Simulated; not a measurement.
Single-point calculation, with input and output: Mn3Al

The run: single-point calculation of Mn3Al (4 atoms in the cell). Method and program: DFT PBEsol, scalar-relativistic, plane waves, PAW, spin-polarised.

The structure derives from a Materials Project entry. It belongs to a series of runs on one base structure; here: mixing beta: 0.2. Figures and captions count atoms from 1; the log counts them from 0 in places.

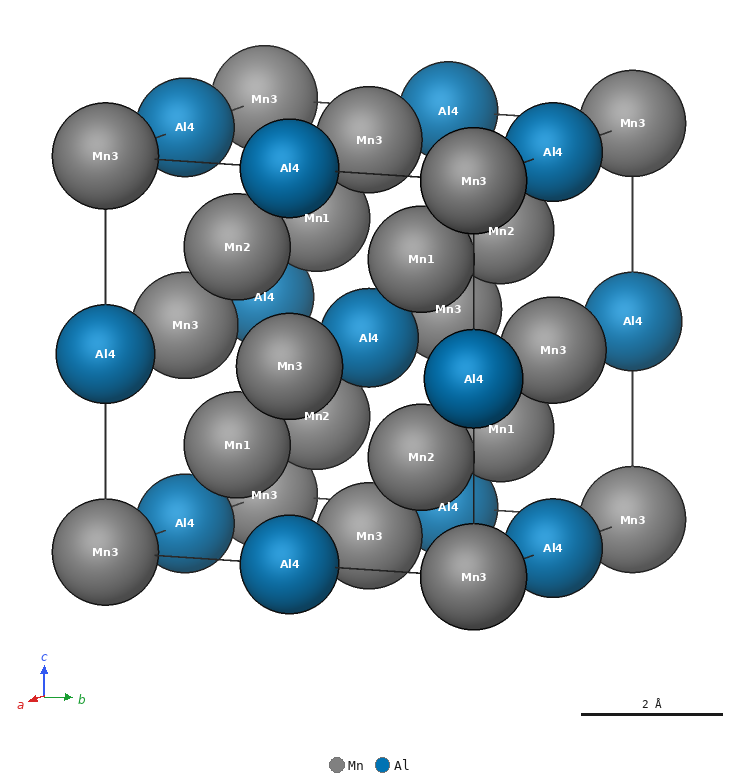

*The structure as given in the input (spheres-only view of the cell 4 times as large as that of the calculation, set on its symmetry axes, seen slightly off an axis; atoms are numbered from 1 in the order of the input). An atom can appear more than once, as a periodic image.*

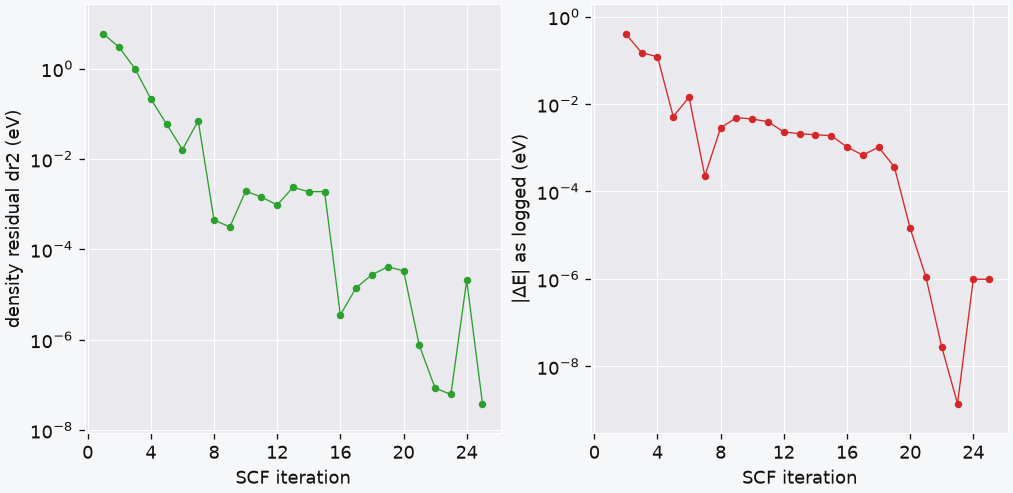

*Convergence of the self-consistent field: density residual dr2 and size of the energy change against the SCF iteration.*

The residual falls unevenly and jumps up by a factor of two or more 5 times on the way down.

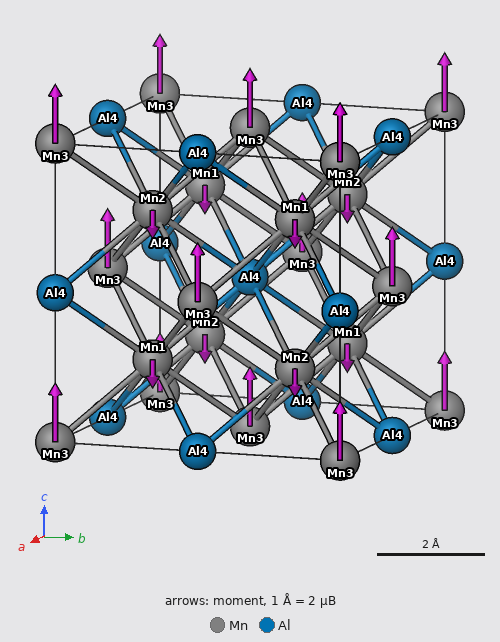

*Magnetic moments of the sites as pink arrows (ball-and-stick view of the cell 4 times as large as that of the calculation, set on its symmetry axes, seen slightly off an axis; atoms are numbered from 1 in the order of the input); small moments hardly show. The run is collinear, so the axis drawn is arbitrary.*

Site moments: Mn3 (2.31 μB); Mn1, Mn2 (−1.14 μB). They are counted near the atoms and needn't add up to the moment of the cell.

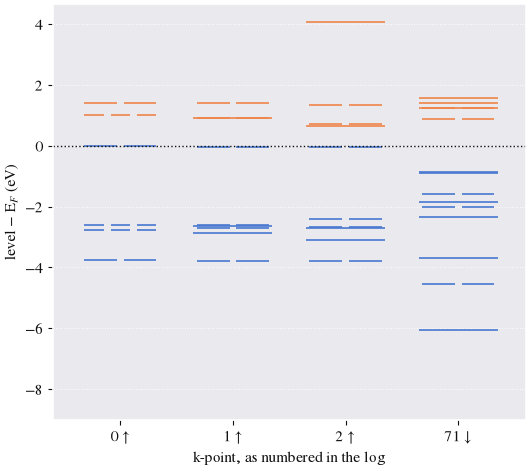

*Kohn–Sham levels near the Fermi level (dotted) at the few k-points that the log prints; levels within 0.02 eV of each other stand side by side.*

The system is metallic on the full mesh.

These pictures come from the run below.

The input
```yaml
crystal:
  lattice:
    - [0.0, 2.858028, 2.858028]
    - [2.858028, 0.0, 2.858028]
    - [2.858028, 2.858028, 0.0]
  atoms:
    - { symbol: Mn, position: [0.75, 0.75, 0.75], spin: -1.26 }
    - { symbol: Mn, position: [0.25, 0.25, 0.25], spin: -1.26 }
    - { symbol: Mn, position: [0.0, 0.0, 0.0], spin: 2.54 }
    - { symbol: Al, position: [0.5, 0.5, 0.5] }
basis:
  ecutwfc: 420
kpoints:
  mp_grid: { grid: [12, 12, 12] }
hamiltonian:
  xc: pbesol
scf:
  occupations: { method: gaussian, width: 0.1 }
  mixing: { beta: 0.2 }
  max_iter: 120
  lower_state_search: "off"
  initial_density: { chi_scale: 0, normalization: atom }
output:
  forces: true
  stress: true
  eigenvalues: true
  populations: true
magnetization:
  spin_polarized: true
```

Command:
```bash
dft run input.yaml --threads 1 --pin off --max-ram 2560MiB --backend cpu --events-out ev --progress --plain --runs-dir out
```

Log
```
Engine: dft, x86_64-unknown-linux-gnu
Pseudopotentials: kind: paw
Pseudopotential: Mn, paw, valence charge 15, recommended cutoff 420 eV (normal), Mn.paw
Pseudopotential: Al, paw, valence charge 3, recommended cutoff 420 eV (normal), Al.paw
Functional definition: PBEsol
  exchange = pbesol_x
  correlation = pbesol_c
Crystal: 4 atoms, lattice volume = 46.691 Å³
Basis set: ecut = 420 eV, 941 PW (Γ), exchange–correlation on 60×60×60 points (8 copies of the dense FFT grid, shifted against one another)
Bands: 32, of which v1, the nominal top of the filled ones, is band 24 counted from 1 (23 counted from 0)
Symmetry: 48 space group operations
Space group: Fm-3m (ITA 225), of the structure as read, at distance tolerance 3.6e-5 Å
Magnetic group: BNS 225.116 (UNI 1618), of the structure as read, at distance tolerance 3.6e-5 Å
k-points: 72 of 1728
Non-local potential: Mn, projectors of the file, l = 0: 3, l = 1: 2, l = 2: 3, l = 3: 1
Non-local potential: Al, projectors of the file, l = 0: 2, l = 1: 2, l = 2: 1
PAW form: soft (Blöchl's): semilocal exchange-correlation on the pseudo side does not see the compensation charge
PAW frozen core: Mn, regenerated for the run's functional, and the local potential with it (the file was generated under x = pbe(κ = 0.804, μ = 0.2195149727645171), c = pbe(β = 0.06672455060314922))
PAW frozen core: Al, regenerated for the run's functional, and the local potential with it (the file was generated under x = pbe(κ = 0.804, μ = 0.2195149727645171), c = pbe(β = 0.06672455060314922))
PAW one-centre angular grid: Mn, 590 points (default); XC on 64 Gauss nodes
PAW one-centre angular grid: Al, 110 points (default); XC on 64 Gauss nodes
Initial density: superposition of atomic densities (neutral atoms: chi_scale 0, normalization atom)
Starting moments: Σ|m| = 5.06 μB on 3 of 4 sites
Initial wavefunctions: pseudopotential atomic-orbital guess
Functional: x = pbesol(κ = 0.804, μ = 0.12345679012345678), c = pbesol(β = 0.046)
SCF iter   1: F=—  HF=-12131.904906 eV  |F-HF|=—  |Δ(HF+E_count)|=         —  Δρ=8.85e-2 (↑8.85e-2 ↓5.04e-2)  dr2=5.83e0  dr2_m=6.40e-1  M=-0.002 μB ∫|m|=3.926 μB  β_m=0.20  ethr=3.10e-3  ⟨swp⟩=4.7  Hψ=15624  notcnv=0
preconditioner: auto → Kerker (q_TF=auto, 2.741 Å⁻¹)  [metal: Δε(μ)=0.011 eV  Ē_g=5.126 eV  σ=0.100 eV  W_gap=0.06  n_scr=14 (ndim 8)  ℏωp=26.6 eV  f_vac=0.000  D(μ)=4.59/eV (n_scr^D=58)]
spin=Collinear: Kerker preconditioning applied to the charge; magnetization (m = ρ↑ − ρ↓) channel mixes plain (no charge-response kernel on spin).
SCF iter   2: F=—  HF=-12131.503961 eV  |F-HF|=—  |Δ(HF+E_count)|=   4.01e-1  Δρ=5.59e-2 (↑3.11e-2 ↓5.59e-2)  dr2=2.95e0  dr2_m=1.46e-1  M=-0.029 μB ∫|m|=4.342 μB  β_m=0.20  ethr=3.10e-3  ⟨swp⟩=2.7  Hψ=8116  notcnv=0  defer=206
SCF iter   3: F=—  HF=-12131.354818 eV  |F-HF|=—  |Δ(HF+E_count)|=   1.49e-1  Δρ=3.40e-2 (↑3.40e-2 ↓2.56e-2)  dr2=9.84e-1  dr2_m=1.27e-1  M=-0.002 μB ∫|m|=4.246 μB  β_m=0.20  ethr=3.10e-3  ⟨swp⟩=2.0  Hψ=5724  notcnv=0  defer=206
SCF iter   4: F=—  HF=-12131.233442 eV  |F-HF|=—  |Δ(HF+E_count)|=   1.21e-1  Δρ=1.64e-2 (↑1.15e-2 ↓1.64e-2)  dr2=2.12e-1  dr2_m=4.41e-2  M=-0.001 μB ∫|m|=4.430 μB  β_m=1.00  ethr=2.05e-3  ⟨swp⟩=2.0  Hψ=6621  notcnv=0  defer=220
SCF iter   5: F=—  HF=-12131.228257 eV  |F-HF|=—  |Δ(HF+E_count)|=   5.18e-3  Δρ=9.18e-3 (↑9.18e-3 ↓6.34e-3)  dr2=5.88e-2  dr2_m=5.07e-3  M=0.005 μB ∫|m|=4.546 μB  β_m=1.00  ethr=4.41e-4  ⟨swp⟩=3.4  Hψ=8999  notcnv=0  defer=220
SCF iter   6: F=—  HF=-12131.213910 eV  |F-HF|=—  |Δ(HF+E_count)|=   1.43e-2  Δρ=6.20e-3 (↑6.20e-3 ↓2.92e-3)  dr2=1.61e-2  dr2_m=3.58e-3  M=0.006 μB ∫|m|=4.628 μB  β_m=1.00  ethr=1.23e-4  ⟨swp⟩=2.2  Hψ=7954  notcnv=0  defer=220
SCF iter   7: F=—  HF=-12131.213683 eV  |F-HF|=—  |Δ(HF+E_count)|=   2.27e-4  Δρ=6.75e-3 (↑6.75e-3 ↓5.54e-3)  dr2=6.97e-2  dr2_m=3.70e-4  M=0.003 μB ∫|m|=4.631 μB  β_m=0.20  ethr=3.35e-5  ⟨swp⟩=2.0  Hψ=8582  notcnv=0  defer=220
SCF iter   8: F=—  HF=-12131.216534 eV  |F-HF|=—  |Δ(HF+E_count)|=   2.85e-3  Δρ=1.73e-3 (↑1.46e-3 ↓1.73e-3)  dr2=4.48e-4  dr2_m=9.36e-4  M=0.004 μB ∫|m|=4.671 μB  β_m=1.00  ethr=3.35e-5  ⟨swp⟩=2.0  Hψ=5895  notcnv=0  defer=219
SCF iter   9: F=—  HF=-12131.221429 eV  |F-HF|=—  |Δ(HF+E_count)|=   4.89e-3  Δρ=1.03e-3 (↑7.58e-4 ↓1.03e-3)  dr2=3.10e-4  dr2_m=2.61e-4  M=0.004 μB ∫|m|=4.697 μB  β_m=1.00  ethr=9.34e-7  ⟨swp⟩=2.2  Hψ=7464  notcnv=0  defer=218
SCF iter  10: F=—  HF=-12131.225973 eV  |F-HF|=—  |Δ(HF+E_count)|=   4.54e-3  Δρ=1.25e-3 (↑7.03e-4 ↓1.25e-3)  dr2=1.93e-3  dr2_m=4.55e-5  M=0.004 μB ∫|m|=4.709 μB  β_m=1.00  ethr=6.46e-7  ⟨swp⟩=2.0  Hψ=7816  notcnv=0  defer=218
SCF iter  11: F=—  HF=-12131.229921 eV  |F-HF|=—  |Δ(HF+E_count)|=   3.95e-3  Δρ=1.87e-3 (↑1.87e-3 ↓1.63e-4)  dr2=1.44e-3  dr2_m=3.84e-4  M=0.004 μB ∫|m|=4.732 μB  β_m=1.00  ethr=6.46e-7  ⟨swp⟩=2.0  Hψ=6884  notcnv=0  defer=218
SCF iter  12: F=—  HF=-12131.232214 eV  |F-HF|=—  |Δ(HF+E_count)|=   2.29e-3  Δρ=1.36e-3 (↑1.36e-3 ↓2.00e-4)  dr2=9.52e-4  dr2_m=1.61e-4  M=0.004 μB ∫|m|=4.747 μB  β_m=1.00  ethr=6.46e-7  ⟨swp⟩=1.7  Hψ=4985  notcnv=0  defer=218
SCF iter  13: F=—  HF=-12131.234312 eV  |F-HF|=—  |Δ(HF+E_count)|=   2.10e-3  Δρ=1.17e-3 (↑1.13e-3 ↓1.17e-3)  dr2=2.34e-3  dr2_m=1.36e-5  M=0.003 μB ∫|m|=4.752 μB  β_m=0.20  ethr=6.46e-7  ⟨swp⟩=2.0  Hψ=7168  notcnv=0  defer=218
Mixer restart at iter 13: flushing history
spin-set hold released at iteration 13 (site moments contracting): the magnetisation degrees of freedom join the quasi-Newton model from the next iteration; the mixer history was flushed
SCF iter  14: F=—  HF=-12131.236297 eV  |F-HF|=—  |Δ(HF+E_count)|=   1.98e-3  Δρ=1.74e-3 (↑1.74e-3 ↓4.58e-4)  dr2=1.88e-3  dr2_m=2.80e-4  M=0.004 μB ∫|m|=4.769 μB  β_m=0.31  ethr=6.46e-7  ⟨swp⟩=2.1  Hψ=6955  notcnv=0  defer=218
SCF iter  15: F=—  HF=-12131.238187 eV  |F-HF|=—  |Δ(HF+E_count)|=   1.89e-3  Δρ=1.64e-3 (↑3.43e-4 ↓1.64e-3)  dr2=1.89e-3  dr2_m=1.97e-4  M=0.003 μB ∫|m|=4.775 μB  β_m=0.10  ethr=6.46e-7  ⟨swp⟩=2.3  Hψ=7003  notcnv=0  defer=218
SCF iter  16: F=—  HF=-12131.239227 eV  |F-HF|=—  |Δ(HF+E_count)|=   1.04e-3  Δρ=1.07e-3 (↑1.07e-3 ↓1.01e-3)  dr2=3.52e-6  dr2_m=4.63e-4  M=0.003 μB ∫|m|=4.792 μB  β_m=0.14  ethr=6.46e-7  ⟨swp⟩=1.6  Hψ=5046  notcnv=0  defer=218
SCF iter  17: F=—  HF=-12131.239906 eV  |F-HF|=—  |Δ(HF+E_count)|=   6.79e-4  Δρ=8.80e-4 (↑7.45e-4 ↓8.80e-4)  dr2=1.41e-5  dr2_m=2.81e-4  M=0.003 μB ∫|m|=4.817 μB  β_m=0.13  ethr=7.34e-9  ⟨swp⟩=2.5  Hψ=8273  notcnv=0  defer=218
SCF iter  18: F=—  HF=-12131.240933 eV  |F-HF|=—  |Δ(HF+E_count)|=   1.03e-3  Δρ=7.18e-4 (↑5.60e-4 ↓7.18e-4)  dr2=2.73e-5  dr2_m=1.72e-4  M=0.003 μB ∫|m|=4.857 μB  β_m=0.47  ethr=7.34e-9  ⟨swp⟩=3.0  Hψ=8879  notcnv=0  defer=218
SCF iter  19: F=—  HF=-12131.241297 eV  |F-HF|=—  |Δ(HF+E_count)|=   3.64e-4  Δρ=2.48e-4 (↑2.48e-4 ↓2.11e-4)  dr2=4.08e-5  dr2_m=1.47e-5  M=0.002 μB ∫|m|=4.923 μB  β_m=0.74  ethr=7.34e-9  ⟨swp⟩=3.0  Hψ=9370  notcnv=0  defer=218
SCF iter  20: F=—  HF=-12131.241311 eV  |F-HF|=—  |Δ(HF+E_count)|=   1.43e-5  Δρ=1.96e-4 (↑1.96e-4 ↓1.06e-4)  dr2=3.35e-5  dr2_m=3.88e-6  M=0.002 μB ∫|m|=4.924 μB  β_m=0.87  ethr=7.34e-9  ⟨swp⟩=2.0  Hψ=7554  notcnv=0  defer=218
SCF iter  21: F=—  HF=-12131.241312 eV  |F-HF|=—  |Δ(HF+E_count)|=   1.10e-6  Δρ=2.60e-5 (↑2.60e-5 ↓1.52e-5)  dr2=7.44e-7  dr2_m=2.87e-8  M=0.002 μB ∫|m|=4.925 μB  β_m=0.93  ethr=7.34e-9  ⟨swp⟩=2.3  Hψ=6972  notcnv=0  defer=218
iter 22 met the thresholds in force, and the SCF goes on: an eigenvalue changes by 1.06 meV, over its tolerance of 0.50 meV (output.eigenvalues, Limitations)
SCF iter  22: F=-12131.241312 eV  HF=-12131.241312 eV  |F-HF|=8.16e-8  |Δ(HF+E_count)|=   2.76e-8  Δρ=6.81e-6 (↑6.73e-6 ↓6.81e-6)  dr2=8.44e-8  dr2_m=1.72e-9  M=0.002 μB ∫|m|=4.925 μB  β_m=0.97  ethr=2.08e-10  ⟨swp⟩=8.0  Hψ=18005  notcnv=0
iter 23 met the thresholds in force, and the SCF goes on: an eigenvalue changes by 0.96 meV, over its tolerance of 0.50 meV (output.eigenvalues, Limitations)
SCF iter  23: F=-12131.241312 eV  HF=-12131.241312 eV  |F-HF|=5.87e-8  |Δ(HF+E_count)|=   1.39e-9  Δρ=5.88e-6 (↑5.88e-6 ↓5.59e-6)  dr2=6.14e-8  dr2_m=2.97e-10  M=0.002 μB ∫|m|=4.925 μB  β_m=1.00  ethr=1.76e-10  ⟨swp⟩=2.1  Hψ=13362  notcnv=0
Mixer restart at iter 23: flushing history
SCF iter  24: F=-12131.241294 eV  HF=-12131.241313 eV  |F-HF|=1.96e-5  |Δ(HF+E_count)|=   9.81e-7  Δρ=1.19e-4 (↑1.19e-4 ↓8.23e-5)  dr2=2.05e-5  dr2_m=2.31e-7  M=0.002 μB ∫|m|=4.925 μB  β_m=1.00  ethr=1.28e-10  ⟨swp⟩=2.6  Hψ=8065  notcnv=0  κ⁻¹=1.0e0(r=1)
SCF iter  25: F=-12131.241312 eV  HF=-12131.241312 eV  |F-HF|=3.43e-8  |Δ(HF+E_count)|=   9.78e-7  Δρ=5.80e-6 (↑5.80e-6 ↓4.92e-6)  dr2=3.81e-8  dr2_m=1.35e-9  M=0.002 μB ∫|m|=4.925 μB  ethr=1.28e-10  ⟨swp⟩=2.1  Hψ=16448  notcnv=0
SCF 1 converged in 25 iterations: F = -12131.241312 eV  dr2 = 3.81e-8
  greatest PAW one-centre occupation: 1.000 electrons in one spin orbital (limit 2), on the Mn atom at site 2 (counted from 0), in its partial waves of l = 1
SCF converged after 25 iterations
an eigenvalue changed by more than its tolerance at an iteration that met the thresholds in force, so the SCF went on 2 times, its first undamped step at iteration 23: the last check found none over its tolerance
Magnetization: 0.0023 μB (24.0012 up, 23.9988 down)
Absolute magnetization: 4.9248 μB (∫|ρ↑−ρ↓|, with the PAW one-centre terms)
Spin contamination: 1.8459 ħ² per cell (⟨S²⟩ above its minimum at these occupations)
Per-site moments (μB) at R_I (Å): [(-1.1414289387772119, 1.020989001749983), (-1.1414289387772123, 1.0209890017499832), (2.3091880783116445, 1.0209890017499832), (0.0006782757632784402, 1.020989001749983)]
Free energy (F): -12131.241312 eV
Harris-Foulkes:  -12131.241312 eV  (|F-HF|=3.43e-8)
Internal energy: -12131.214371 eV  (E = F + TS)
E sigma→0 (E₀):  -12131.227842 eV
Entropy (-TS):   -0.026941 eV (-6.735 meV/atom)
Fermi energy:    16.609505 eV
--- Per-component energies (eV) ---
  E_band       = -598.065395
  E_kinetic    = 948.994509
  E_local      = -5853.063660  (includes V_loc(G=0)·N_el)
  E_nonlocal   = 732.006900
  E_hartree    = 2467.404320
  E_xc         = -384.221071
  E_vxc        = -472.575886  (∫ρ·V_xc dr)
  E_paw        = -4260.650907  (= ΣΔE_a)
  E_vpaw       = -888.254942  (= ΣTr[D̂ρ^β])
  E_aug_tail   = -0.000031  (compensation charges beyond the density's cutoff)
  E_ewald      = -5782.212520
  E_core_change = 0.528090  (= ΣΔE_core)
  E_smearing   = -0.026941  (= −TS)
  E_closure    = -0.000000  (closes the sum)
  Σ components = -12131.241312   (vs F -12131.241312, Δ=0.00e0)
--- Forces (eV/Å), atoms counted from 1 ---
  atom   1  Mn     0.00000000     0.00000000     0.00000000
  atom   2  Mn     0.00000000     0.00000000    -0.00000000
  atom   3  Mn    -0.00000000     0.00000000     0.00000000
  atom   4  Al    -0.00000000     0.00000000     0.00000000
  max |Σ_I F_I| component: 9.25e-18 eV/Å
--- Stress (GPa, compression-positive) ---
       -2.697286       0.000000       0.000000
       -0.000000      -2.697286       0.000000
        0.000000      -0.000000      -2.697286
  P = ⅓ Tr σ = -2.6973 GPa (-26.973 kbar)
--- Band table (eV; the first three rows and the last of 144) ---
  k-point 0 ↑: bands = ["-63.6811", "-61.4859", "-61.4608", "-32.5502", "-32.5502", "-32.5502", "-30.4322", "-30.4322", "-30.4322", "-30.3353", "-30.3353", "-30.3353", "7.0541", "12.8465", "12.8465", "13.8339", "13.8339", "13.8339", "13.9998", "13.9998", "13.9998", "16.5924", "16.5924", "17.6202", "17.6202", "17.6202", "18.0243", "18.0243", "22.8920", "22.8920", "22.8920", "23.4114"]
  k-point 1 ↑: bands = ["-63.6810", "-61.4855", "-61.4613", "-32.5506", "-32.5506", "-32.5503", "-30.4304", "-30.4304", "-30.4295", "-30.3384", "-30.3368", "-30.3368", "7.1571", "12.8355", "12.8355", "13.7410", "13.9058", "13.9058", "13.9855", "14.0112", "14.0112", "16.5820", "16.5820", "17.5138", "17.5362", "17.5362", "18.0160", "18.0160", "21.9959", "22.7291", "22.7291", "23.2820"]
  k-point 2 ↑: bands = ["-63.6806", "-61.4845", "-61.4627", "-32.5515", "-32.5515", "-32.5504", "-30.4253", "-30.4253", "-30.4222", "-30.3468", "-30.3411", "-30.3411", "7.4618", "12.8219", "12.8219", "13.4979", "13.8932", "13.9533", "13.9533", "14.1859", "14.1859", "16.5518", "16.5518", "17.2716", "17.3314", "17.3314", "17.9598", "17.9598", "20.6800", "22.4957", "22.4957", "23.2038"]
  k-point 71 ↓: bands = ["-62.6964", "-62.6964", "-61.1226", "-31.6721", "-31.6433", "-31.6030", "-31.6030", "-31.5342", "-31.5340", "-30.0227", "-30.0227", "-30.0079", "10.5544", "12.0719", "12.0719", "12.9277", "14.2605", "14.5875", "14.5875", "14.7747", "15.0170", "15.0170", "15.7146", "15.7385", "17.4967", "17.4967", "17.8378", "17.8641", "17.8641", "18.0027", "18.1859", "24.7405"]
--- Löwdin populations: 4 sites ---
  site symbol       q [e]    m [muB]
     0     Mn     14.6606    -1.2542
     1     Mn     14.6606    -1.2542
     2     Mn     14.4591     2.4903
     3     Al      3.7315     0.0209
  spilling = 0.010169 (of n_electrons = 48.000000)
```

File populations.tsv
```
# site	symbol	l	j	q_up	q_dn
# orbitals = lowdin
# n_electrons = 48.000000
# spilling = 0.010169
0	Mn	0_3S	-	0.997648	0.997576
0	Mn	0_4S	-	0.269905	0.292474
0	Mn	1_3P	-	2.995270	2.995281
0	Mn	2_3D	-	2.440392	3.672071
1	Mn	0_3S	-	0.997648	0.997576
1	Mn	0_4S	-	0.269905	0.292474
1	Mn	1_3P	-	2.995270	2.995281
1	Mn	2_3D	-	2.440392	3.672071
2	Mn	0_3S	-	0.998360	0.998523
2	Mn	0_4S	-	0.366382	0.312053
2	Mn	1_3P	-	2.997027	2.997264
2	Mn	2_3D	-	4.112933	1.676582
3	Al	0_3S	-	0.557751	0.538565
3	Al	1_3P	-	1.318445	1.316745
```

Summary

- outcome: converged
- space group (tolerance 0.01 Å): Fm-3m (225)
- electrons treated: 48
- free energy: −12131.2413 eV
- Fermi energy: 16.610 eV
- gap on the k-point mesh: none (metallic)
- net moment of the cell: 0.00 μB
- integrated absolute moment: 4.92 μB
- pressure: −2.70 GPa
- largest force (length of the vector): under 0.001 eV/Å
- hardware: 1 thread of Intel Xeon @ 2.50GHz (Skylake/Cascade Lake), 192 GiB of memory available, shared host
- wall time: 36 s
- peak memory: 0.49 GiB
